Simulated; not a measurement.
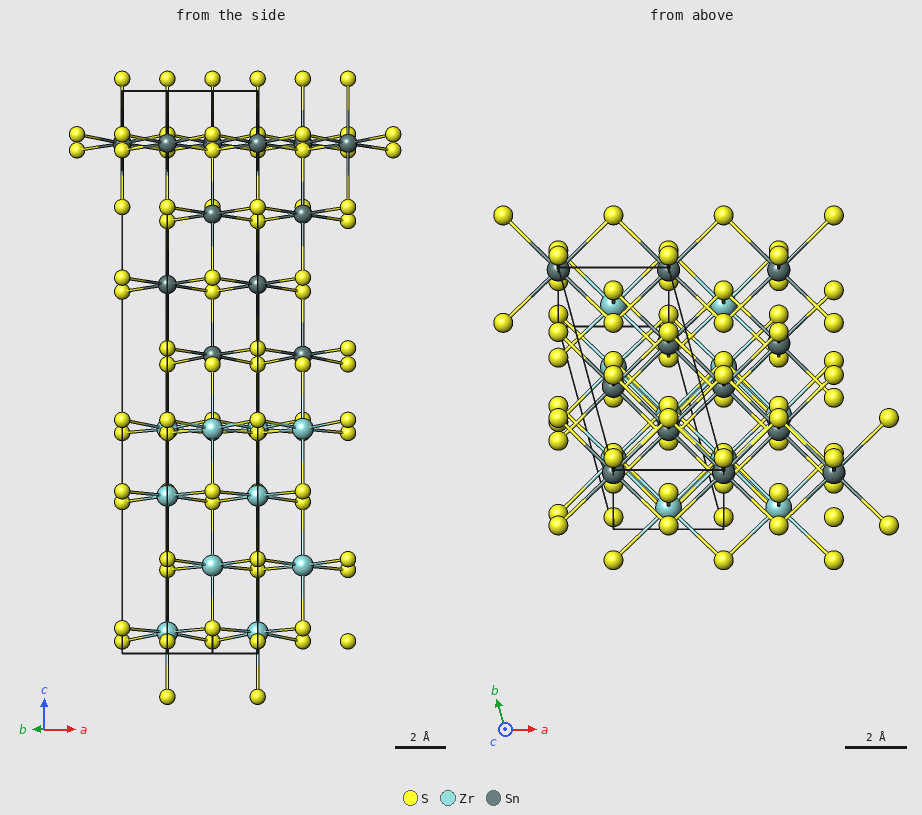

A ball-and-stick picture of a periodic stack of two materials, seen from the side and from above; the box is the simulation cell in a reduced setting, and 2×1 cells are drawn in the plane (a layer on the cell's face shows at both ends).

Which materials form the stack, and in what orientation?

Answer. ZrS2 (0 1 1) (P-3m1, 12 atoms) and SnS2 (0 1 1) (P-3m1, 12 atoms).

Give the in-plane cell and the period of the stack.

Answer. The in-plane vectors are 3.63 and 6.91 Å long, those of ZrS2, to which SnS2 is strained; the stack repeats after 22.6 Å.

The atoms and the stacking vector were relaxed with DFT PBEsol, scalar-relativistic, plane waves, PAW, the in-plane cell held. The two parents, named as they started, are listed structures, not always the stable forms, and thin layers can change their stacking on relaxation.

Cost: the PBEsol cell relaxation behind this (24 atoms in its input) took 5 min of wall time on 2 threads of Intel Xeon Platinum 8488C (Sapphire Rapids), with a peak memory of 1.8 GiB. The host was shared with other jobs. The program was a development build.
